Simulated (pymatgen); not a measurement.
# Powder pattern of YIr₂Si₂

YIr₂Si₂ (space group P4/nmm, No. 129), a = 4.072 Å and c = 9.720 Å. What is shown is a simulation from the crystal structure: neutrons of 1.594 Å, from 10° to 85°, kinematic theory, B factors of 0.5 to 0.9 Å². Lines under 2 % of the strongest are left out.

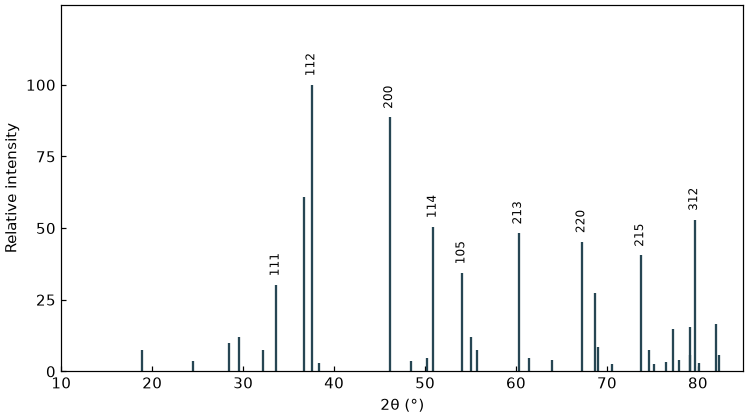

The strongest line is (112) at 2θ = 37.53°, which by Bragg's law belongs to a spacing of 2.477 Å. The next strongest, (200) at 46.09°, reaches 89 % of it. The lines (002), (003), (005) and (008) are orders of reflection by the same planes, stacked along the long c axis. The first line, (002) at 18.88°, comes from the widest-spaced planes that reflect noticeably, 4.860 Å apart.

The nine strongest lines:

```
2θ (°)  d (Å)  hkl  planes  relative intensity
 36.64  2.535  103       8                  61
 37.53  2.477  112       8                 100
 46.09  2.036  200       4                  89
 50.83  1.857  114       8                  50
 54.04  1.754  105       8                  34
 60.27  1.587  213      16                  48
 67.23  1.440  220       4                  45
 73.69  1.329  215      16                  40
 79.63  1.245  312      16                  53
```

The run (pymatgen, neutron powder pattern, YSi2Ir2) took 1 s on 1 thread of Intel Xeon 6975P-C (Granite Rapids), shared host.
